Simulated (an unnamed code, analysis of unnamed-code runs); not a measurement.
**A hop of F in ScOF (P2_1/c): barrier against cell size**

How far must a hopping F in ScOF (P2_1/c) stand from its periodic copies before the barrier settles? The case: V_F hop (2.7 Å), charge +1; the series starts with a cell of 24 host atoms with 1 F taken out.

Method: plane-wave PAW DFT, PBEsol; nudged elastic band between two relaxed defect structures at fixed charge in a uniform background, in the unnamed code.

## Step 1: The structure

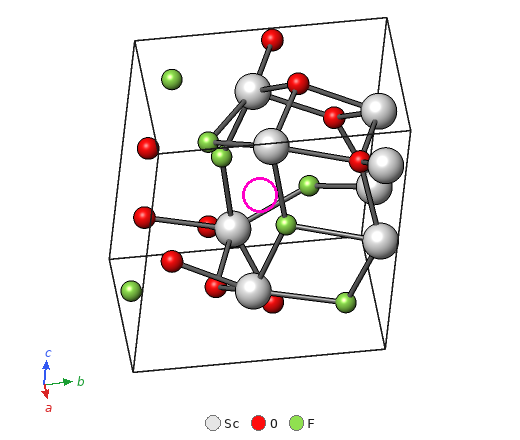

Start, viewed slightly off an axis; scandium white, oxygen red, fluorine green. A ring marks the middle of the ideal hop wherever no atom is near it. Bonds to atoms that aren't drawn are left out. Some periodic images of atoms are drawn too.

The cell holds 23 atoms: 8 Sc, 8 O and 7 F. Cell: a = 7.310 Å, b = 6.664 Å, c = 7.268 Å, α = 63.1°, β = 66.0°, γ = 62.5°. It derives from ScOF (space group P2_1/c). Nearest the centre at fractional (0.608, 0.300, 0.643): F18 at 1.29 Å, Sc8 at 1.86 Å, F19 at 2.20 Å, O14 at 2.39 Å, O13 at 2.57 Å, Sc5 at 2.63 Å, Sc3 at 2.70 Å, Sc1 at 2.87 Å. The cell carries charge +1.

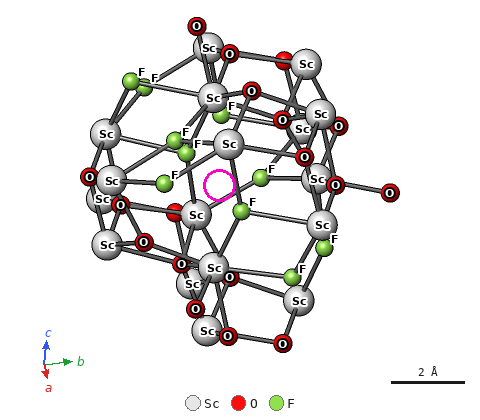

The atoms within 5 Å of the centre. A ring marks the middle of the ideal hop wherever no atom is near it.

The cell's shortest repeat is 6.7 Å.

## Step 2: The band in the smallest cell

In each cell both ends are relaxed first and a climbing-image band joins them. Strain fields of neighbouring copies, and their charges if any, can act otherwise on the top of the path than on its ends, so the barrier may drift with size.

Contents of qp1_c24k8s.neb/input.yaml:

```yaml
crystal:
  lattice:
    - [-0.89924735, 5.12449098, 5.13529318]
    - [4.25451487, 0.0, 5.12971435]
    - [5.15376223, 5.12449098, -0.00557883]
  atoms:
    - { symbol: Sc, position: [0.04773969, 0.25321393, 0.43555193] }
    - { symbol: Sc, position: [0.53413746, 0.74838919, 0.9398131] }
    - { symbol: Sc, position: [0.42507353, 0.78161245, 0.53425582] }
    - { symbol: Sc, position: [0.93620824, 0.27394562, 0.03743143] }
    - { symbol: Sc, position: [0.47164101, 0.24415972, 0.05184292] }
    - { symbol: Sc, position: [0.9573814, 0.75351938, 0.56436142] }
    - { symbol: Sc, position: [0.06235035, 0.72331608, 0.96690316] }
    - { symbol: Sc, position: [0.55083529, 0.21591302, 0.46618781] }
    - { symbol: O, position: [0.10690347, 0.90451808, 0.63871385] }
    - { symbol: O, position: [0.60422305, 0.40198433, 0.13863213] }
    - { symbol: O, position: [0.14275173, 0.34665676, 0.10572955] }
    - { symbol: O, position: [0.63848181, 0.84319582, 0.60352745] }
    - { symbol: O, position: [0.39507847, 0.59322745, 0.85506806] }
    - { symbol: O, position: [0.87200767, 0.12730532, 0.37734198] }
    - { symbol: O, position: [0.36146046, 0.14507859, 0.3868191] }
    - { symbol: O, position: [0.8622426, 0.64868941, 0.89027731] }
    - { symbol: F, position: [-0.00553155, 0.6375314, 0.31425954] }
    - { symbol: F, position: [0.53099804, 0.13993315, 0.79424151] }
    - { symbol: F, position: [0.32641409, 0.53494457, 0.5143618] }
    - { symbol: F, position: [0.81161419, 0.03820225, 0.01751894] }
    - { symbol: F, position: [0.50324452, 0.84428112, 0.19698805] }
    - { symbol: F, position: [0.977358, 0.36490078, 0.6904784] }
    - { symbol: F, position: [0.19588177, 0.95415372, 0.9945378] }
total_charge: 1
basis:
  ecutwfc: 420
  xc_grid: 2
hamiltonian:
  xc: pbesol
kpoints:
  mp_grid: { grid: [2, 2, 2], shift: [0.5, 0.5, 0.5] }
scf:
  occupations: { method: fixed }
  max_iter: 120
output:
  forces: true
neb:
  images: 3
  f_tol: 0.04
  climbing: true
  initial_path: idpp
  max_iterations: 45
  order_check: false
  final_atoms:
    - { symbol: Sc, position: [0.03052663, 0.25147637, 0.44237785] }
    - { symbol: Sc, position: [0.53134043, 0.73196902, 0.95364507] }
    - { symbol: Sc, position: [0.4331608, 0.77427883, 0.54723473] }
    - { symbol: Sc, position: [0.9456428, 0.26679798, 0.03285385] }
    - { symbol: Sc, position: [0.46324341, 0.24014359, 0.07936059] }
    - { symbol: Sc, position: [0.96022216, 0.74663416, 0.56822792] }
    - { symbol: Sc, position: [0.05755781, 0.7213937, 0.97052429] }
    - { symbol: Sc, position: [0.56194596, 0.235483, 0.45683544] }
    - { symbol: O, position: [0.10729782, 0.90016623, 0.64233799] }
    - { symbol: O, position: [0.61076071, 0.39244825, 0.14307829] }
    - { symbol: O, position: [0.1423784, 0.34249873, 0.10951957] }
    - { symbol: O, position: [0.62006889, 0.87581671, 0.63257502] }
    - { symbol: O, position: [0.39386753, 0.58432479, 0.8660626] }
    - { symbol: O, position: [0.89177063, 0.09419709, 0.36178764] }
    - { symbol: O, position: [0.35887548, 0.14905077, 0.39757658] }
    - { symbol: O, position: [0.85891021, 0.64382785, 0.90022179] }
    - { symbol: F, position: [0.00216469, 0.64381339, 0.30881936] }
    - { symbol: F, position: [0.68309371, 0.44478064, 0.51084597] }
    - { symbol: F, position: [0.30712444, 0.53241893, 0.52615109] }
    - { symbol: F, position: [0.80053089, 0.04383632, 0.0008521] }
    - { symbol: F, position: [0.48338505, 0.87510283, 0.17749507] }
    - { symbol: F, position: [0.9805917, 0.366208, 0.69280407] }
    - { symbol: F, position: [0.20311225, 0.96400892, 0.97379079] }
```

On the command line:

```console
$ dft run input.yaml --threads 32 --pin off --max-ram 84787MiB --backend cuda --events-out ev --progress --plain --runs-dir out --max-vram 78GiB
```

Numbers of over 12 decimals in the logs are rounded to 6 here.

Output:

```text
[... repeated set-up lines and file paths are left out, and long positions are rounded to six places ...]
Warning: neb: disabling space-group detection — the band's intermediate images generally break the endpoint symmetry, so no spatial operation reduces the k-mesh or symmetrises the density, except that a semilocal band can use its path's symmetry ahead of [...]
Engine: dft, aarch64-unknown-linux-gnu
Pseudopotentials: kind: paw
Pseudopotential: Sc, paw, valence charge 11, recommended cutoff 420 eV (normal), Sc.paw
Pseudopotential: O, paw, valence charge 6, recommended cutoff 420 eV (normal), O.paw
Pseudopotential: F, paw, valence charge 7, recommended cutoff 420 eV (normal), F.paw
Functional definition: PBEsol
  exchange = pbesol_x
  correlation = pbesol_c
parallel-image band execution: 3 concurrent image workers
NEB image 0
[...]
Crystal: 23 atoms, lattice volume = 271.199 Å³
Basis set: ecut = 420 eV, 5315 PW (Γ), exchange–correlation on 100×90×100 points (8 copies of the dense FFT grid, shifted against one another)
Bands: 115, of which v1, the nominal top of the filled ones, is band 92 counted from 1 (91 counted from 0)
Symmetry: 1 space group operations
k-points: 4 of 8 (time reversal used)
Non-local potential: Sc, projectors of the file, l = 0: 3, l = 1: 2, l = 2: 3, l = 3: 1
Non-local potential: O, projectors of the file, l = 0: 2, l = 1: 2, l = 2: 1
Non-local potential: F, projectors of the file, l = 0: 2, l = 1: 2, l = 2: 1
PAW form: soft (Blöchl's): semilocal exchange-correlation on the pseudo side does not see the compensation charge
PAW frozen core: Sc, regenerated for the run's functional, and the local potential with it (the file was generated under x = pbe(κ = 0.804, μ = 0.219515), c = pbe(β = 0.066725))
PAW frozen core: O, regenerated for the run's functional, and the local potential with it (the file was generated under x = pbe(κ = 0.804, μ = 0.219515), c = pbe(β = 0.066725))
PAW frozen core: F, regenerated for the run's functional, and the local potential with it (the file was generated under x = pbe(κ = 0.804, μ = 0.219515), c = pbe(β = 0.066725))
PAW one-centre angular grid: Sc, 590 points (default); XC on 64 Gauss nodes
PAW one-centre angular grid: O, 110 points (default); XC on 64 Gauss nodes
PAW one-centre angular grid: F, 110 points (default); XC on 64 Gauss nodes
Initial density: superposition of atomic densities (neutral atoms scaled as one to the charged cell's electrons: chi_scale 0, normalization atom), corrected by the library's trained network
Initial wavefunctions: pseudopotential atomic-orbital guess
[...]
Functional: x = pbesol(κ = 0.804, μ = 0.123457), c = pbesol(β = 0.046)
SCF iter   1: F=—  HF=-27037.235144 eV  |F-HF|=—  |Δ(HF+E_count)|=         —  Δρ=9.80e-3  dr2=3.35e-1  ethr=1.77e-3  ⟨swp⟩=4.5  Hψ=1431  notcnv=0  defer=82
[...]
SCF 3 converged in 10 iterations: F = -27036.794771 eV  dr2 = 1.31e-8
[...]
SCF 4 converged in 10 iterations: F = -27036.510096 eV  dr2 = 1.52e-8
[...]
SCF 5 converged in 10 iterations: F = -27036.801489 eV  dr2 = 1.53e-8
[...]
SCF 6 converged in 9 iterations: F = -27036.952540 eV  dr2 = 1.44e-8
[...]
SCF 7 converged in 9 iterations: F = -27036.751864 eV  dr2 = 1.99e-8
[...]
SCF 8 converged in 9 iterations: F = -27036.974105 eV  dr2 = 1.30e-8
[...]
SCF 17 converged in 7 iterations: F = -27037.034565 eV  dr2 = 2.79e-8
[...]
SCF 18 converged in 6 iterations: F = -27036.993474 eV  dr2 = 4.47e-8
[...]
SCF 19 converged in 7 iterations: F = -27036.816932 eV  dr2 = 1.22e-8
[...]
SCF 20 converged in 7 iterations: F = -27037.036042 eV  dr2 = 1.47e-8
[...]
SCF converged after 7 iterations
[...]
k-point 3: bands = ["-39.9825", "-39.8290", "-39.8248", "-39.6902", [... 51 left out ...] "3.1467", "3.2516", "3.3119", "3.4724"]
this run last wrote the band of iteration 6 to <dir>
--- NEB band (5 images, 6 band iterations, 165 SCF iterations) ---
  forward barrier  = 0.359385 eV
  backward barrier = 0.360337 eV
  climbing image's point = of an order that was not read
  energies are F+E_penalty+E_count in eV, relative to image 0
  image     s (Å)  Δ vs image 0  max|band force component| (eV/Å)
      0    0.0000      0.000000                                 —
      1    0.7024      0.182843                          2.760e-2
  *   2    1.4048      0.359385                          3.339e-2
      3    2.0779      0.140275                          3.662e-2
      4    2.7510     -0.000952                                 —
  climbing-image geometry (image 2):
  cell:  # Å, volume = 271.1990 Å³
    - [-0.89924735, 5.12449098, 5.13529318]
    - [4.25451487, 0.0, 5.12971435]
    - [5.15376223, 5.12449098, -0.00557883]
  atoms:
    - { symbol: Sc, position: [0.040119, 0.243296, 0.441964] }
    - { symbol: Sc, position: [0.531436, 0.734415, 0.953277] }
    - { symbol: Sc, position: [0.425152, 0.774251, 0.547405] }
    - { symbol: Sc, position: [0.945740, 0.267341, 0.033021] }
    - { symbol: Sc, position: [0.472474, 0.247206, 0.054943] }
    - { symbol: Sc, position: [0.956679, 0.747823, 0.566436] }
    - { symbol: Sc, position: [0.053176, 0.720734, 0.974184] }
    - { symbol: Sc, position: [0.557764, 0.223578, 0.460458] }
    - { symbol: O, position: [0.106108, 0.897453, 0.643741] }
    - { symbol: O, position: [0.608964, 0.393695, 0.139865] }
    - { symbol: O, position: [0.145952, 0.342514, 0.105813] }
    - { symbol: O, position: [0.623605, 0.861310, 0.625568] }
    - { symbol: O, position: [0.381555, 0.600331, 0.870665] }
    - { symbol: O, position: [0.887478, 0.103098, 0.362561] }
    - { symbol: O, position: [0.359905, 0.141595, 0.390905] }
    - { symbol: O, position: [0.859722, 0.644793, 0.895453] }
    - { symbol: F, position: [-0.037822, 0.636061, 0.321865] }
    - { symbol: F, position: [0.623857, 0.297112, 0.670370] }
    - { symbol: F, position: [0.313229, 0.556319, 0.487762] }
    - { symbol: F, position: [0.813094, 0.039970, 0.011725] }
    - { symbol: F, position: [0.502094, 0.869537, 0.173366] }
    - { symbol: F, position: [0.992052, 0.362258, 0.689059] }
    - { symbol: F, position: [0.205702, 0.964985, 0.984504] }
```

Run time: 5.1 s. Hardware: 1 × NVIDIA GB200 with 32 threads of Arm Neoverse V2, shared host; peak memory 1.3 GiB.

Images along the path:

| image | path (Å) | energy (eV) | F18: x, y, z (Å) |
| --- | --- | --- | --- |
| 0 | 0.000 | 0.0000 | 4.211, 6.791, 3.440 |
| 1 | 0.702 | 0.1828 | 4.203, 6.767, 4.072 |
| 2 | 1.405 | 0.3594 | 4.158, 6.632, 4.724 |
| 3 | 2.078 | 0.1403 | 4.041, 6.409, 5.319 |
| 4 | 2.751 | -0.0010 | 3.911, 6.118, 5.787 |

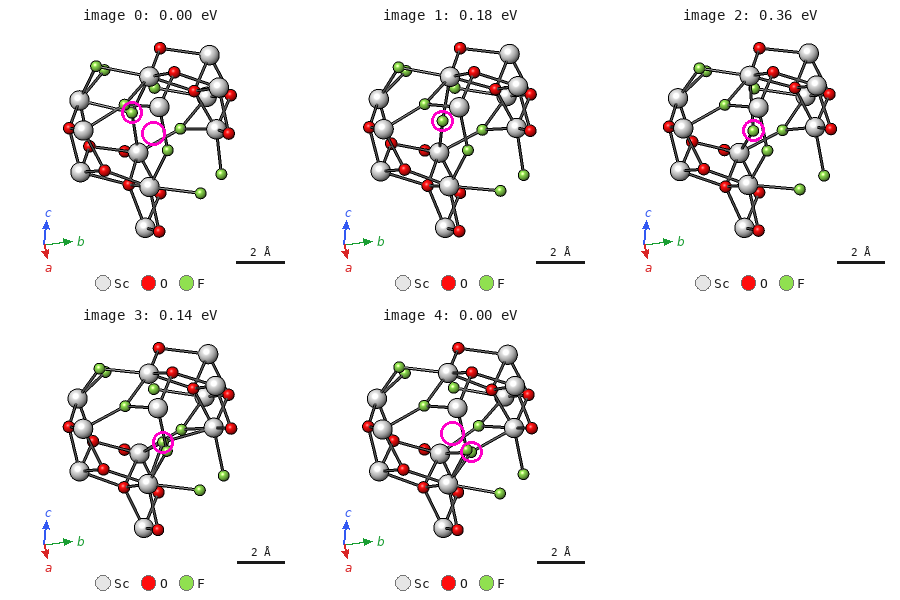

Images along the path; F18 is ringed. A ring with no atom in it marks the middle of the ideal hop.

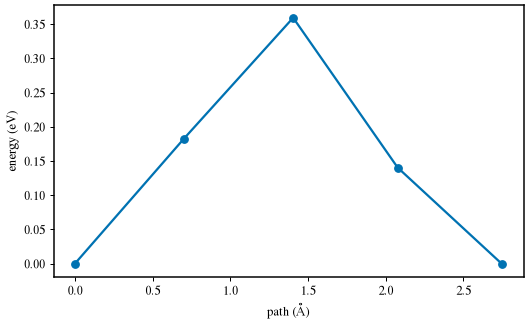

Energy along the path.

## Step 3: The series

The other cells are run alike, on 1 × NVIDIA GB200 with 32 threads of Arm Neoverse V2, shared host.

| host atoms | shortest repeat (Å) | k-points | forward (eV) | backward (eV) | hop length (Å) | iterations | time of the band | peak memory (GiB) |
| --- | --- | --- | --- | --- | --- | --- | --- | --- |
| 24 | 6.7 | a 2×2×2 shifted mesh | 0.359 | 0.360 | 2.46 | 6 | 5 s | 1.3 |
| 48 | 8.4 | the zone centre alone | 0.417 | 0.417 | 2.44 | 6 | 5 s | 1.5 |
| 48 | 8.4 | one point at (¼, ¼, ¼) | 0.405 | 0.405 | 2.45 | 6 | 6 s | 1.6 |
| 48 | 8.4 | a 2×2×2 shifted mesh | 0.409 | 0.409 | 2.45 | 6 | 9 s | 1.8 |
| 96 | 10.3 | one point at (¼, ¼, ¼) | 0.382 | 0.382 | 2.43 | 6 | 12 s | 2.4 |

Energies along each band (eV from the start):

| host atoms | k-points | energies |
| --- | --- | --- |
| 24 | a 2×2×2 shifted mesh | 0.000, 0.183, 0.359, 0.140, -0.001 |
| 48 | the zone centre alone | 0.000, 0.230, 0.417, 0.186, 0.000 |
| 48 | one point at (¼, ¼, ¼) | 0.000, 0.222, 0.405, 0.175, 0.000 |
| 48 | a 2×2×2 shifted mesh | 0.000, 0.224, 0.409, 0.178, 0.000 |
| 96 | one point at (¼, ¼, ¼) | 0.000, 0.169, 0.382, 0.195, 0.000 |

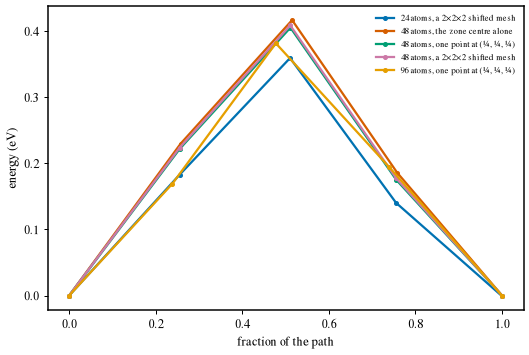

The bands, by cell.

## Step 4: Outcome

* barrier, 24 atoms, a 2×2×2 shifted mesh: 0.359 eV
* barrier, 48 atoms, the zone centre alone: 0.417 eV
* barrier, 48 atoms, one point at (¼, ¼, ¼): 0.405 eV
* barrier, 48 atoms, a 2×2×2 shifted mesh: 0.409 eV
* barrier, 96 atoms, one point at (¼, ¼, ¼): 0.382 eV

The largest cell gives a barrier of 0.38 eV and the first set-up 0.36 eV; over the series the values spread by 0.06 eV. The last two differ by 0.027 eV, but the values don't run one way, so that doesn't show that the series has settled. From 24 atoms on it stays within 0.05 eV of the last value, at 42 % of the last band's time. One k-point samples cells of unlike shape differently, so the spread mixes size with sampling. No image-charge correction is applied. The order of the top as a saddle was not checked for all atoms, so a bent path could be lower. Limits: one k-point off the zone centre stands for the whole zone.

[Logs are printed without paths, hosts, clocks, repeated set-up lines and the standing remarks that a program may print on its own settings, such as how far it seeks lower states.]

[Hosts, paths, dates, database ids (printed as entryN), source tags and the programs' standing remarks are cut or masked in the printed files.]
